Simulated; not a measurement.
# Geometry relaxation, with input and output: MgAu3 (part 1 of 2)

System: MgAu3 (Amm2, 4 atoms in the cell).
Method: DFT PBE, scalar-relativistic, plane waves, PAW, no spin polarisation.

The structure was made by a generator, so it may or may not be a known phase. Figures and captions count atoms from 1; the log counts them from 0 in places.

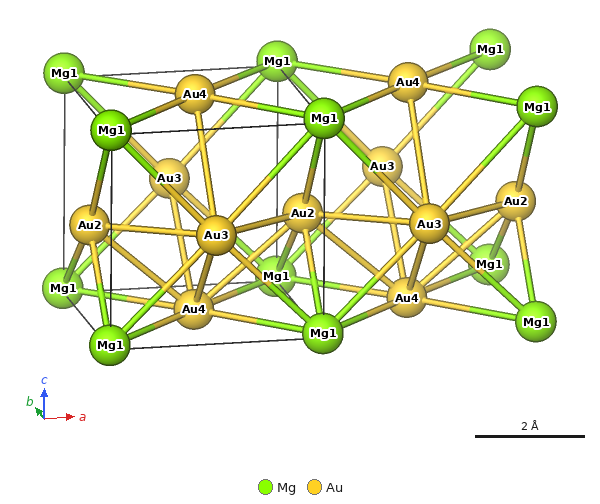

The starting structure (ball-and-stick view of the cell of the calculation, repeated 2 × 1 × 1, seen slightly off an axis; atoms are numbered from 1 in the order of the input). An atom can appear more than once, as a periodic image.

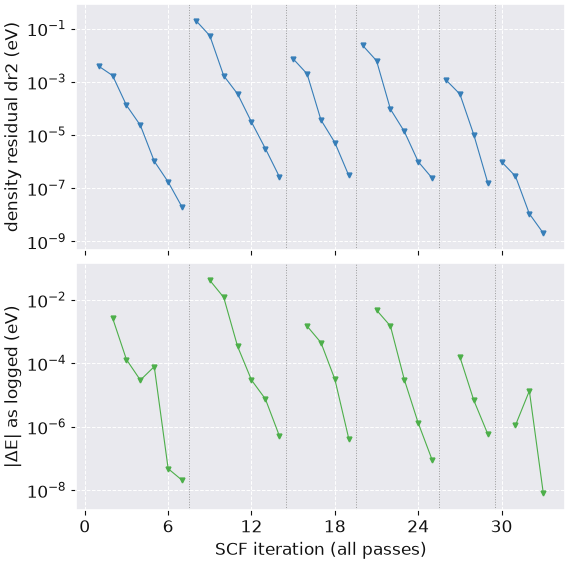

Convergence of the self-consistent field: density residual dr2 and size of the energy change against the SCF iteration. The dotted lines part the SCF passes of the relaxation: geometry steps, rejected trials and re-solves on a re-selected basis. The 6 passes take 4 to 7 iterations each, 33 in all.

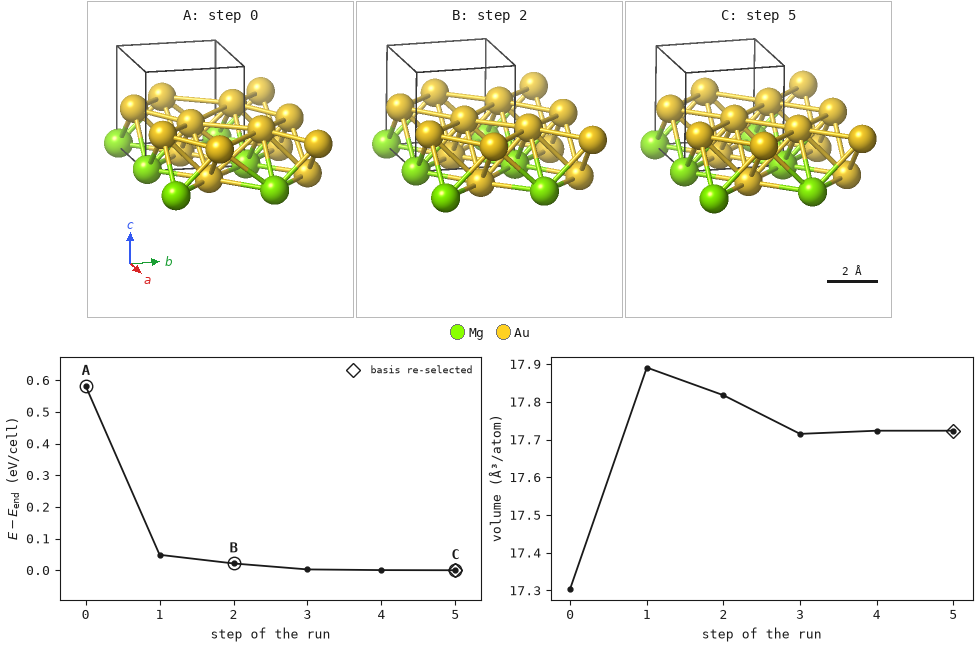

Frames of the relaxation (ball-and-stick view of the cell of the calculation, repeated 2 × 2 × 1, seen slightly off an axis) above the curves, on which the letters mark them (the first geometry is step 0 here and step 1 in the log).

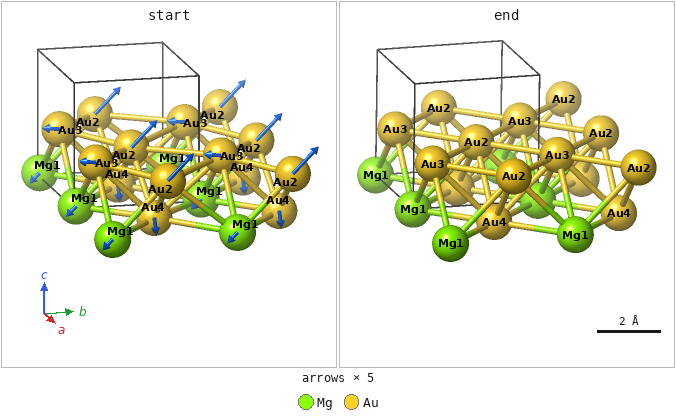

Before (left) and after (right) the relaxation, at one scale (ball-and-stick view of the cell of the calculation, repeated 2 × 2 × 1, seen slightly off an axis). The blue arrows give the displacements (without the part carried along by the change of the cell), magnified 5 times. The atom that moves furthest relative to the cell is Au2 (0.24 Å). By element the largest moves are Au 0.24 Å, Mg 0.10 Å. The drawn cell changes as follows: a 4.027 → 4.137 Å (+2.7 %), b = c 4.147 → 4.140 Å (−0.2 %), α 91.5° → 89.8°; the volume changes by +2.4 %. Among the contacts that change: Mg1–Au2 2.559 → 2.930 Å, Au3–Au4 3.160 → 2.922 Å, Au2–Au3 2.697 → 2.926 Å, Mg1–Au3 2.831 → 2.927 Å. The space group (tolerance 0.01 Å) goes from Amm2 (No. 38) to Cmmm (No. 65). Over 4 geometry steps the energy falls by 0.581 eV per cell of the calculation. Largest force component: 2.5 eV/Å at the start, 0.0024 eV/Å at the end. The pressure goes from 9.28 to −0.03 GPa. A last SCF at the same geometry on a re-selected plane-wave basis shifts the energy by −0.4 meV per cell of the calculation. (Atoms are counted from 1 in the order of the input.)

These pictures come from the run below.

### Input
```yaml
crystal:
  lattice:
    - [4.026728, 0.0, 0.0]
    - [0.0, 2.97020952, 2.89372378]
    - [0.0, -2.97020952, 2.89372378]
  atoms:
    - { symbol: Mg, position: [0.0, 0.01645281, 0.01645281] }
    - { symbol: Au, position: [0.0, 0.45867418, 0.45867418] }
    - { symbol: Au, position: [0.5, 0.02845245, 0.49642056] }
    - { symbol: Au, position: [0.5, 0.49642056, 0.02845245] }
basis:
  ecutwfc: 420
kpoints:
  mp_grid: { grid: [4, 4, 4] }
hamiltonian:
  xc: pbe
scf:
  occupations: { method: gaussian, width: 0.1 }
  lower_state_search: "off"
output:
  forces: true
  stress: true
  eigenvalues: true
relax:
  adjacent_minimum: "off"
  f_tol: 0.04
  max_steps: 70
  cell: { stress_tol: 0.4 }
```

Launched with:
```bash
dft run input.yaml --threads 1 --pin off --max-ram 2560MiB --backend cpu --events-out ev --progress --plain --runs-dir out
```

### Log
```
Engine: dft, x86_64-unknown-linux-gnu
Pseudopotentials: kind: paw
Pseudopotential: Mg, paw, valence charge 10, recommended cutoff 420 eV (normal), Mg.paw
Pseudopotential: Au, paw, valence charge 19, recommended cutoff 420 eV (normal), Au.paw
Functional definition: PBE
  parameter kappa = 0.804
  parameter beta = 0.06672455060314922
  exchange = pbe_x(kappa = kappa, mu = beta*pi^2/3)
  correlation = pbe_c(beta = beta)
Crystal: 4 atoms, lattice volume = 69.219 Å³
Basis set: ecut = 420 eV, 1341 PW (Γ), exchange–correlation on 54×60×60 points (8 copies of the dense FFT grid, shifted against one another)
Bands: 41, of which v1, the nominal top of the filled ones, is band 34 counted from 1 (33 counted from 0)
Symmetry: 4 space group operations
Space group: Amm2 (ITA 38), of the structure as read, at distance tolerance 4.1e-5 Å
k-points: 21 of 64 (time reversal used)
Non-local potential: Mg, projectors of the file, l = 0: 3, l = 1: 2, l = 2: 1
Non-local potential: Au, projectors of the file, l = 0: 3, l = 1: 2, l = 2: 2, l = 3: 1
PAW form: soft (Blöchl's): semilocal exchange-correlation on the pseudo side does not see the compensation charge
PAW one-centre angular grid: Mg, 110 points (default); XC on 64 Gauss nodes
PAW one-centre angular grid: Au, 590 points (default); XC on 64 Gauss nodes
Initial density: superposition of atomic densities (neutral atoms: chi_scale 0, normalization atom), corrected by the library's trained network
Initial wavefunctions: pseudopotential atomic-orbital guess
Functional: x = pbe(κ = 0.804, μ = 0.2195149727645171), c = pbe(β = 0.06672455060314922)
SCF iter   1: F=—  HF=-41372.826121 eV  |F-HF|=—  |Δ(HF+E_count)|=         —  Δρ=2.42e-3  dr2=3.87e-3  ethr=1.77e-3  ⟨swp⟩=7.4  Hψ=3243  notcnv=0  defer=9
preconditioner: auto → Kerker (q_TF=auto, 2.714 Å⁻¹)  [metal: Δε(μ)=0.101 eV  Ē_g=10.353 eV  σ=0.100 eV  W_gap=0.48  n_scr=26 (ndim 8)  ℏωp=26.4 eV  f_vac=0.000  D(μ)=1.17/eV (n_scr^D=6)]
SCF iter   2: F=—  HF=-41372.828805 eV  |F-HF|=—  |Δ(HF+E_count)|=   2.68e-3  Δρ=1.49e-3  dr2=1.72e-3  ethr=5.77e-6  ⟨swp⟩=1.9  Hψ=1349  notcnv=0  defer=13
SCF iter   3: F=—  HF=-41372.828674 eV  |F-HF|=—  |Δ(HF+E_count)|=   1.31e-4  Δρ=3.12e-4  dr2=1.31e-4  ethr=2.57e-6  ⟨swp⟩=2.0  Hψ=1142  notcnv=0  defer=13
SCF iter   4: F=—  HF=-41372.828644 eV  |F-HF|=—  |Δ(HF+E_count)|=   2.95e-5  Δρ=1.44e-4  dr2=2.32e-5  ethr=1.96e-7  ⟨swp⟩=2.5  Hψ=1255  notcnv=0  defer=13
SCF iter   5: F=—  HF=-41372.828723 eV  |F-HF|=—  |Δ(HF+E_count)|=   7.87e-5  Δρ=3.76e-5  dr2=1.04e-6  ethr=3.46e-8  ⟨swp⟩=2.0  Hψ=1220  notcnv=0  defer=13
SCF iter   6: F=—  HF=-41372.828723 eV  |F-HF|=—  |Δ(HF+E_count)|=   4.75e-8  Δρ=1.31e-5  dr2=1.73e-7  ethr=1.55e-9  ⟨swp⟩=2.1  Hψ=1204  notcnv=0  defer=13
SCF iter   7: F=-41372.828723 eV  HF=-41372.828723 eV  |F-HF|=1.17e-8  |Δ(HF+E_count)|=   2.06e-8  Δρ=3.79e-6  dr2=1.97e-8  ethr=1.49e-10  ⟨swp⟩=8.5  Hψ=3472  notcnv=0
SCF 1 converged in 7 iterations: F = -41372.828723 eV  dr2 = 1.97e-8
  greatest PAW one-centre occupation: 1.000 electrons in one spin orbital (limit 2), on the Au atom at site 3 (counted from 0), in its partial waves of l = 0
relax step   1: F+E_penalty+E_count = -41372.82872269 eV  Δ(F+E_penalty+E_count) = +0.000e0 eV  max|allowed force component| = 2.467e0 eV/Å  Δτ_max = 0.0000 Å  P = +9.279 GPa  Ω = 69.219 Å³  (7 SCF iters, dr2 threshold 1.00e-7 eV, accepted)
Crystal: 4 atoms, lattice volume = 71.563 Å³
Basis set: ecut = 420 eV, 1361 PW (Γ), exchange–correlation on 54×60×60 points (8 copies of the dense FFT grid, shifted against one another)
Initial density: handed on by an earlier stage of this run
Initial wavefunctions: those handed on with the density
iter 1 solved again at ethr=3.01e-4 eV; its pass at ethr=3.10e-3 eV (dr2=2.01e-1 eV) is discarded
SCF iter   1: F=—  HF=-41373.415603 eV  |F-HF|=—  |Δ(HF+E_count)|=         —  Δρ=1.88e-2  dr2=2.00e-1  ethr=3.01e-4  ⟨swp⟩=1.5  Hψ=3969  notcnv=0
preconditioner: auto → Resta (q_TF=auto, 2.698 Å⁻¹)  ε∞=7.7  [insulator: Δε(μ)=0.156 eV  Ē_g=10.050 eV  σ=0.100 eV  W_gap=0.71  n_scr=26 (ndim 8)  ℏωp=26.0 eV  f_vac=0.000  D(μ)=1.16/eV (n_scr^D=6)  ε∞_Penn≈7.7]
SCF iter   2: F=—  HF=-41373.374158 eV  |F-HF|=—  |Δ(HF+E_count)|=   4.14e-2  Δρ=1.01e-2  dr2=5.39e-2  ethr=2.99e-4  ⟨swp⟩=2.0  Hψ=997  notcnv=0
SCF iter   3: F=—  HF=-41373.362111 eV  |F-HF|=—  |Δ(HF+E_count)|=   1.20e-2  Δρ=1.15e-3  dr2=1.69e-3  ethr=8.05e-5  ⟨swp⟩=2.0  Hψ=1377  notcnv=0
SCF iter   4: F=—  HF=-41373.361771 eV  |F-HF|=—  |Δ(HF+E_count)|=   3.40e-4  Δρ=5.62e-4  dr2=3.49e-4  ethr=2.52e-6  ⟨swp⟩=2.0  Hψ=1197  notcnv=0
SCF iter   5: F=—  HF=-41373.361741 eV  |F-HF|=—  |Δ(HF+E_count)|=   2.96e-5  Δρ=1.84e-4  dr2=3.07e-5  ethr=5.21e-7  ⟨swp⟩=2.0  Hψ=1250  notcnv=0
SCF iter   6: F=—  HF=-41373.361734 eV  |F-HF|=—  |Δ(HF+E_count)|=   7.48e-6  Δρ=5.91e-5  dr2=3.09e-6  ethr=4.58e-8  ⟨swp⟩=2.0  Hψ=1230  notcnv=0
SCF iter   7: F=-41373.361733 eV  HF=-41373.361733 eV  |F-HF|=1.20e-7  |Δ(HF+E_count)|=   5.23e-7  Δρ=1.93e-5  dr2=2.76e-7  ethr=5.97e-10  ⟨swp⟩=6.3  Hψ=3561  notcnv=0
SCF 2 converged in 7 iterations: F = -41373.361733 eV  dr2 = 2.76e-7
  greatest PAW one-centre occupation: 1.000 electrons in one spin orbital (limit 2), on the Au atom at site 1 (counted from 0), in its partial waves of l = 0
relax step   2: F+E_penalty+E_count = -41373.36173314 eV  Δ(F+E_penalty+E_count) = -5.330e-1 eV  max|allowed force component| = 4.563e-1 eV/Å  Δτ_max = 0.1949 Å  P = -0.212 GPa  Ω = 71.563 Å³  energy of the carried Pulay correction = -7.123e-4 eV  (7 SCF iters, dr2 threshold 4.00e-7 eV, accepted)
Crystal: 4 atoms, lattice volume = 71.270 Å³
iter 1 solved again at ethr=1.14e-5 eV; its pass at ethr=3.10e-3 eV (dr2=7.63e-3 eV) is discarded
SCF iter   1: F=—  HF=-41373.390963 eV  |F-HF|=—  |Δ(HF+E_count)|=         —  Δρ=3.47e-3  dr2=7.28e-3  ethr=1.14e-5  ⟨swp⟩=2.0  Hψ=4206  notcnv=0
preconditioner: auto → Resta (q_TF=auto, 2.700 Å⁻¹)  ε∞=7.7  [insulator: Δε(μ)=0.223 eV  Ē_g=10.038 eV  σ=0.100 eV  W_gap=0.80  n_scr=26 (ndim 8)  ℏωp=26.0 eV  f_vac=0.000  D(μ)=0.82/eV (n_scr^D=0)  ε∞_Penn≈7.7]
SCF iter   2: F=—  HF=-41373.389472 eV  |F-HF|=—  |Δ(HF+E_count)|=   1.49e-3  Δρ=1.87e-3  dr2=1.99e-3  ethr=1.09e-5  ⟨swp⟩=1.2  Hψ=900  notcnv=0
SCF iter   3: F=—  HF=-41373.389024 eV  |F-HF|=—  |Δ(HF+E_count)|=   4.49e-4  Δρ=2.21e-4  dr2=3.68e-5  ethr=2.97e-6  ⟨swp⟩=2.0  Hψ=1285  notcnv=0
SCF iter   4: F=—  HF=-41373.389055 eV  |F-HF|=—  |Δ(HF+E_count)|=   3.14e-5  Δρ=8.45e-5  dr2=5.20e-6  ethr=5.49e-8  ⟨swp⟩=2.0  Hψ=1228  notcnv=0
SCF iter   5: F=-41373.389055 eV  HF=-41373.389055 eV  |F-HF|=6.52e-8  |Δ(HF+E_count)|=   4.24e-7  Δρ=2.05e-5  dr2=3.03e-7  ethr=5.97e-10  ⟨swp⟩=4.0  Hψ=3858  notcnv=0
SCF 3 converged in 5 iterations: F = -41373.389055 eV  dr2 = 3.03e-7
relax step   3: F+E_penalty+E_count = -41373.38905454 eV  Δ(F+E_penalty+E_count) = -2.732e-2 eV  max|allowed force component| = 3.274e-1 eV/Å  Δτ_max = 0.0283 Å  P = -0.208 GPa  Ω = 71.270 Å³  energy of the carried Pulay correction = -6.245e-4 eV  (5 SCF iters, dr2 threshold 4.00e-7 eV, accepted)
Crystal: 4 atoms, lattice volume = 70.860 Å³
iter 1 solved again at ethr=3.56e-5 eV; its pass at ethr=3.10e-3 eV (dr2=2.39e-2 eV) is discarded
SCF iter   1: F=—  HF=-41373.414131 eV  |F-HF|=—  |Δ(HF+E_count)|=         —  Δρ=6.10e-3  dr2=2.33e-2  ethr=3.56e-5  ⟨swp⟩=1.6  Hψ=3872  notcnv=0
preconditioner: auto → Resta (q_TF=auto, 2.703 Å⁻¹)  ε∞=7.7  [insulator: Δε(μ)=0.237 eV  Ē_g=10.075 eV  σ=0.100 eV  W_gap=0.81  n_scr=26 (ndim 8)  ℏωp=26.1 eV  f_vac=0.000  D(μ)=0.83/eV (n_scr^D=0)  ε∞_Penn≈7.7]
SCF iter   2: F=—  HF=-41373.409370 eV  |F-HF|=—  |Δ(HF+E_count)|=   4.76e-3  Δρ=3.27e-3  dr2=6.20e-3  ethr=3.48e-5  ⟨swp⟩=1.3  Hψ=886  notcnv=0
SCF iter   3: F=—  HF=-41373.407872 eV  |F-HF|=—  |Δ(HF+E_count)|=   1.50e-3  Δρ=3.64e-4  dr2=9.41e-5  ethr=9.25e-6  ⟨swp⟩=2.0  Hψ=1291  notcnv=0
SCF iter   4: F=—  HF=-41373.407903 eV  |F-HF|=—  |Δ(HF+E_count)|=   3.06e-5  Δρ=1.38e-4  dr2=1.36e-5  ethr=1.40e-7  ⟨swp⟩=2.0  Hψ=1265  notcnv=0
SCF iter   5: F=—  HF=-41373.407902 eV  |F-HF|=—  |Δ(HF+E_count)|=   1.31e-6  Δρ=3.71e-5  dr2=9.97e-7  ethr=2.03e-8  ⟨swp⟩=2.1  Hψ=1287  notcnv=0
SCF iter   6: F=-41373.407901 eV  HF=-41373.407902 eV  |F-HF|=1.82e-7  |Δ(HF+E_count)|=   9.06e-8  Δρ=1.70e-5  dr2=2.41e-7  ethr=5.97e-10  ⟨swp⟩=5.6  Hψ=3401  notcnv=0
SCF 4 converged in 6 iterations: F = -41373.407901 eV  dr2 = 2.41e-7
```

Time and hardware: the PBE cell relaxation behind this (4 atoms in its input) took 58 s (wall time) on one thread of Intel Xeon at 2.5 GHz (Skylake/Cascade Lake), with a peak memory of 0.36 GiB. The host was shared, so the time is rough. The program was a development build.
